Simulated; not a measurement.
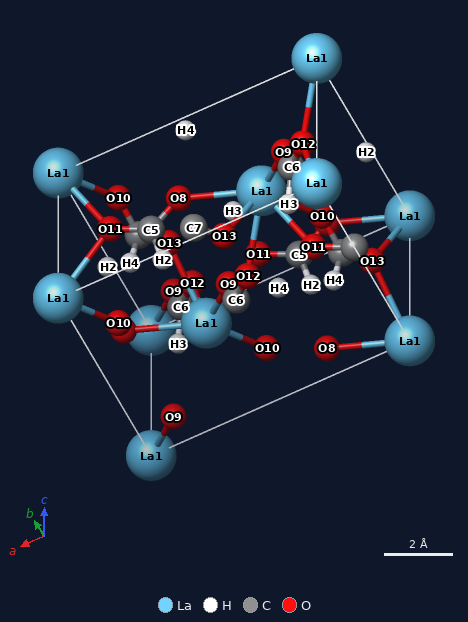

*The input geometry (ball-and-stick view of the cell 3 times as large as that of the calculation, set on its symmetry axes, seen at an oblique angle; atoms are numbered from 1 in the order of the input).*

# Run report: LaH₃C₃O₆, single-point calculation

LaH₃C₃O₆ (R3m, 13 atoms in the cell), computed with DFT LDA, scalar-relativistic, plane waves, PAW, no spin polarisation.

The structure derives from a Materials Project entry. Figures and captions count atoms from 1; the log counts them from 0 in places.

### The input
```yaml
crystal:
  lattice:
    - [5.4302859829, 3.135177074, 1.3893804578]
    - [-5.4302859829, 3.135177074, 1.3893804578]
    - [0.0, -6.270354148, 1.3893804578]
  atoms:
    - { symbol: La, position: [0.00243, 0.00243, 0.00243] }
    - { symbol: H, position: [0.869106, 0.382928, 0.382928] }
    - { symbol: H, position: [0.382928, 0.869106, 0.382928] }
    - { symbol: H, position: [0.382928, 0.382928, 0.869106] }
    - { symbol: C, position: [0.158198, 0.615309, 0.615309] }
    - { symbol: C, position: [0.615309, 0.158198, 0.615309] }
    - { symbol: C, position: [0.615309, 0.615309, 0.158198] }
    - { symbol: O, position: [0.290408, 0.884198, 0.884198] }
    - { symbol: O, position: [0.884198, 0.290408, 0.884198] }
    - { symbol: O, position: [0.884198, 0.884198, 0.290408] }
    - { symbol: O, position: [0.336361, 0.591314, 0.591314] }
    - { symbol: O, position: [0.591314, 0.336361, 0.591314] }
    - { symbol: O, position: [0.591314, 0.591314, 0.336361] }
basis:
  ecutwfc: 420
kpoints:
  mp_grid: { grid: [6, 6, 6] }
hamiltonian:
  xc: lda
scf:
  occupations: { method: gaussian, width: 0.1 }
output:
  forces: true
  stress: true
  eigenvalues: true
```

Hardware: 4 threads of Intel Xeon @ 2.50GHz (Skylake/Cascade Lake), 189 GiB of memory available, shared host.

Command:
```bash
dft run input.yaml --threads 4 --pin off --max-ram 10240MiB --backend cpu --events-out ev --progress --plain --runs-dir out
```

### Log
```
Engine: dft, x86_64-unknown-linux-gnu
Pseudopotentials: kind: paw
Pseudopotential: La, paw, valence charge 11, recommended cutoff 420 eV (normal), La.paw
Pseudopotential: H, paw, valence charge 1, recommended cutoff 420 eV (normal), H.paw
Pseudopotential: C, paw, valence charge 4, recommended cutoff 420 eV (normal), C.paw
Pseudopotential: O, paw, valence charge 6, recommended cutoff 420 eV (normal), O.paw
Functional definition: SPW92
  exchange = slater_x
  correlation = pw_c
Crystal: 13 atoms, lattice volume = 141.924 Å³
Basis set: ecut = 420 eV, 2783 PW (Γ)
Bands: 44, of which v1, the nominal top of the filled ones, is band 31 counted from 1 (30 counted from 0)
Symmetry: 6 space group operations
Space group: R3m (ITA 160), of the structure as read, at distance tolerance 5.2e-5 Å
k-points: 32 of 216 (time reversal used)
Non-local potential: La, projectors of the file, l = 0: 3, l = 1: 2, l = 2: 2, l = 3: 3
Non-local potential: H, projectors of the file, l = 0: 2, l = 1: 1
Non-local potential: C, projectors of the file, l = 0: 2, l = 1: 2, l = 2: 1
Non-local potential: O, projectors of the file, l = 0: 2, l = 1: 2, l = 2: 1
PAW form: soft (Blöchl's): semilocal exchange-correlation on the pseudo side does not see the compensation charge
PAW frozen core: La, regenerated for the run's functional, and the local potential with it (the file was generated under x = pbe(κ = 0.804, μ = 0.2195149727645171), c = pbe(β = 0.06672455060314922))
PAW frozen core: C, regenerated for the run's functional, and the local potential with it (the file was generated under x = pbe(κ = 0.804, μ = 0.2195149727645171), c = pbe(β = 0.06672455060314922))
PAW frozen core: O, regenerated for the run's functional, and the local potential with it (the file was generated under x = pbe(κ = 0.804, μ = 0.2195149727645171), c = pbe(β = 0.06672455060314922))
PAW one-centre angular grid: La, 590 points (default); XC on 64 Gauss nodes
PAW one-centre angular grid: H, 110 points (default); XC on 64 Gauss nodes
PAW one-centre angular grid: C, 110 points (default); XC on 64 Gauss nodes
PAW one-centre angular grid: O, 110 points (default); XC on 64 Gauss nodes
Initial density: superposition of atomic densities (neutral atoms: chi_scale 0, normalization atom), corrected by the library's trained network
Initial wavefunctions: pseudopotential atomic-orbital guess
Functional: x = slater, c = lda
SCF iter   1: F=—  HF=-10187.232121 eV  |F-HF|=—  |Δ(HF+E_count)|=         —  Δρ=1.43e-2  dr2=2.43e-1  ethr=1.77e-3  ⟨swp⟩=6.3  Hψ=6118  notcnv=0
preconditioner: auto → Resta (q_TF=auto, 2.377 Å⁻¹)  ε∞=4.6  [insulator: Δε(μ)=3.701 eV  Ē_g=12.773 eV  σ=0.100 eV  W_gap=1.00  n_scr=42 (ndim 8)  ℏωp=24.1 eV  f_vac=0.065  D(μ)=0.00/eV (n_scr^D=0)  ε∞_Penn≈4.6]
SCF iter   2: F=—  HF=-10187.170866 eV  |F-HF|=—  |Δ(HF+E_count)|=   6.13e-2  Δρ=4.93e-3  dr2=2.23e-2  ethr=3.92e-4  ⟨swp⟩=2.0  Hψ=2565  notcnv=0  defer=109
SCF iter   3: F=—  HF=-10187.165881 eV  |F-HF|=—  |Δ(HF+E_count)|=   4.98e-3  Δρ=2.41e-3  dr2=6.02e-3  ethr=3.60e-5  ⟨swp⟩=2.1  Hψ=1974  notcnv=0  defer=13
automatic band count: iteration 3 solves 41 bands in place of 44: the levels show a gap, and the empty bands left out lie too high to hold charge; the band table lists the bands solved (type scf.n_extra_bands for more)
SCF iter   4: F=—  HF=-10187.164583 eV  |F-HF|=—  |Δ(HF+E_count)|=   1.30e-3  Δρ=3.64e-4  dr2=1.91e-4  ethr=9.71e-6  ⟨swp⟩=2.0  Hψ=1921  notcnv=0  defer=13
SCF iter   5: F=—  HF=-10187.164611 eV  |F-HF|=—  |Δ(HF+E_count)|=   2.76e-5  Δρ=1.49e-4  dr2=2.15e-5  ethr=3.08e-7  ⟨swp⟩=2.6  Hψ=2305  notcnv=0  defer=13
SCF iter   6: F=—  HF=-10187.164628 eV  |F-HF|=—  |Δ(HF+E_count)|=   1.73e-5  Δρ=7.56e-5  dr2=7.03e-6  ethr=3.46e-8  ⟨swp⟩=2.0  Hψ=1988  notcnv=0  defer=13
SCF iter   7: F=—  HF=-10187.164627 eV  |F-HF|=—  |Δ(HF+E_count)|=   1.27e-6  Δρ=2.11e-5  dr2=5.68e-7  ethr=1.13e-8  ⟨swp⟩=2.1  Hψ=2199  notcnv=0  defer=13
SCF iter   8: F=-10187.164627 eV  HF=-10187.164627 eV  |F-HF|=2.67e-9  |Δ(HF+E_count)|=   7.60e-9  Δρ=5.07e-6  dr2=5.60e-8  ethr=1.61e-10  ⟨swp⟩=7.1  Hψ=5916  notcnv=0
SCF 1 converged in 8 iterations: F = -10187.164627 eV  dr2 = 5.60e-8
  greatest PAW one-centre occupation: 0.975 electrons in one spin orbital (limit 2), on the La atom at site 0 (counted from 0), in its partial waves of l = 0
SCF converged after 8 iterations
Free energy (F): -10187.164627 eV
Harris-Foulkes:  -10187.164627 eV  (|F-HF|=2.67e-9)
Internal energy: -10187.164627 eV  (E = F + TS)
E sigma→0 (E₀):  -10187.164627 eV
Fermi energy:    5.241304 eV
--- Per-component energies (eV) ---
  E_band       = -334.849252
  E_kinetic    = 1538.195522
  E_local      = -3593.838948  (includes V_loc(G=0)·N_el)
  E_nonlocal   = 490.408837
  E_hartree    = 1225.818022
  E_xc         = -733.232946
  E_vxc        = -906.659295  (∫ρ·V_xc dr)
  E_paw        = -6405.113316  (= ΣΔE_a)
  E_vpaw       = -314.605036  (= ΣTr[D̂ρ^β])
  E_aug_tail   = 0.011173  (compensation charges beyond the density's cutoff)
  E_ewald      = -2710.505715
  E_core_change = 1.092743  (= ΣΔE_core)
  E_smearing   = -0.000000  (= −TS)
  E_closure    = 0.000000  (closes the sum)
  Σ components = -10187.164627   (vs F -10187.164627, Δ=0.00e0)
--- Forces (eV/Å), atoms counted from 1 ---
  atom   1  La     0.00000000     0.00000000    -0.00186109
  atom   2  H     -0.08354036    -0.04823205    -0.30703611
  atom   3  H      0.08354036    -0.04823205    -0.30703611
  atom   4  H     -0.00000000     0.09646410    -0.30703611
  atom   5  C      0.10474076     0.06047211     1.08626789
  atom   6  C     -0.10474076     0.06047211     1.08626789
  atom   7  C      0.00000000    -0.12094421     1.08626789
  atom   8  O      0.45656118     0.26359572    -0.73991951
  atom   9  O     -0.45656118     0.26359572    -0.73991951
  atom  10  O     -0.00000000    -0.52719144    -0.73991951
  atom  11  O     -0.56154650    -0.32420902    -0.03867429
  atom  12  O      0.56154650    -0.32420902    -0.03867429
  atom  13  O     -0.00000000     0.64841805    -0.03867429
  max |Σ_I F_I| component: 5.28e-5 eV/Å
--- Stress (GPa, compression-positive) ---
       -7.860294      -0.000000      -0.000000
       -0.000000      -7.860294      -0.000000
       -0.000000      -0.000000      -6.430471
  P = ⅓ Tr σ = -7.3837 GPa (-73.837 kbar)
--- Band table (eV; the first three rows and the last of 32) ---
  k-point 0: bands = ["-27.0572", "-17.2768", "-17.0216", "-17.0216", "-15.1476", "-15.1476", "-14.8534", "-10.6247", "-10.4679", "-10.4679", "-4.8793", "-4.6389", "-4.6389", "-3.1550", "-2.6730", "-2.6730", "-2.3391", "-1.9612", "-1.5688", "-1.5688", "-0.7364", "-0.7364", "1.2023", "1.2023", "1.9260", "2.0060", "2.0060", "2.2807", "2.3950", "2.3950", "2.5441", "7.4430", "7.5508", "7.6077", "7.6077", "7.6552", "7.6863", "7.6863", "8.3488", "8.3488", "8.6703"]
  k-point 1: bands = ["-27.0486", "-17.2692", "-17.0315", "-17.0277", "-15.1202", "-15.0983", "-14.9039", "-10.6634", "-10.5286", "-10.5142", "-4.9075", "-4.7889", "-4.7438", "-3.1275", "-2.6787", "-2.6410", "-2.2128", "-1.8485", "-1.6446", "-1.5597", "-0.7884", "-0.7533", "1.2989", "1.3681", "1.9082", "2.0273", "2.1489", "2.3820", "2.4332", "2.6060", "2.6336", "7.4254", "7.5288", "7.5813", "7.5843", "7.6502", "7.6737", "7.6798", "8.2248", "8.3220", "8.5473"]
  k-point 2: bands = ["-27.0314", "-17.2414", "-17.0548", "-17.0499", "-15.1246", "-14.9980", "-14.9366", "-10.7719", "-10.6524", "-10.5764", "-5.0691", "-5.0574", "-4.8759", "-2.9006", "-2.6777", "-2.5605", "-2.1010", "-1.7839", "-1.6498", "-1.5067", "-0.9376", "-0.8065", "1.4501", "1.4918", "1.9493", "2.1307", "2.2594", "2.3219", "2.9152", "2.9999", "3.0406", "7.3503", "7.4852", "7.5118", "7.5615", "7.6397", "7.6543", "7.6594", "8.0882", "8.3106", "8.3161"]
  k-point 31: bands = ["-27.0225", "-17.1204", "-17.1197", "-17.1197", "-15.1046", "-14.9731", "-14.9731", "-10.7561", "-10.6570", "-10.6570", "-4.9896", "-4.9896", "-4.9318", "-3.0257", "-2.8502", "-2.8502", "-2.0576", "-2.0576", "-2.0010", "-1.0624", "-1.0624", "-0.6882", "1.6841", "1.6841", "2.1826", "2.2782", "2.4758", "2.4758", "3.0290", "3.2555", "3.2555", "7.1909", "7.1909", "7.4821", "7.5453", "7.6412", "7.6412", "7.6484", "7.7853", "7.7853", "9.0678"]
```

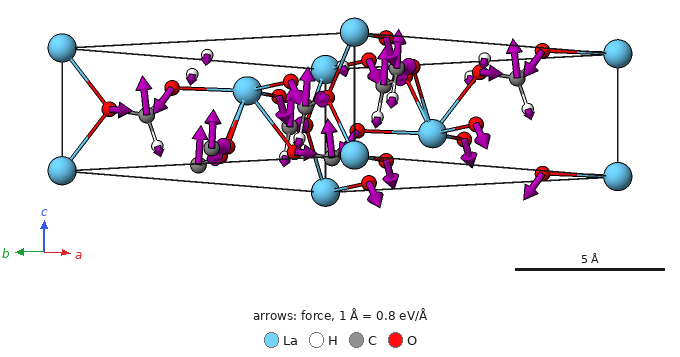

*Forces on the atoms as pink arrows (ball-and-stick view of the cell 3 times as large as that of the calculation, set on its symmetry axes, seen at an oblique angle); the smallest are left out.*

The largest act on all 3 C atoms (1.09 eV/Å); O8, O9, O10 (0.91 eV/Å); O11, O12, O13 (0.65 eV/Å). Atoms are counted from 1 in the order of the input and aren't labelled in the picture. The geometry is not a stationary point of this energy.

### Summary

- outcome: converged
- space group (tolerance 0.01 Å): R3m (160)
- electrons treated: 62
- free energy: −10187.1646 eV
- Fermi energy: 5.241 eV
- gap on the k-point mesh: 3.90 eV
- pressure: −7.38 GPa
- largest force (length of the vector): 1.093 eV/Å
- wall time: 8 s (CPU time 29 s)
- peak memory: 0.54 GiB

### Notes

The cell is under a tension of 7.4 GPa at this level, so it is not at its equilibrium volume.
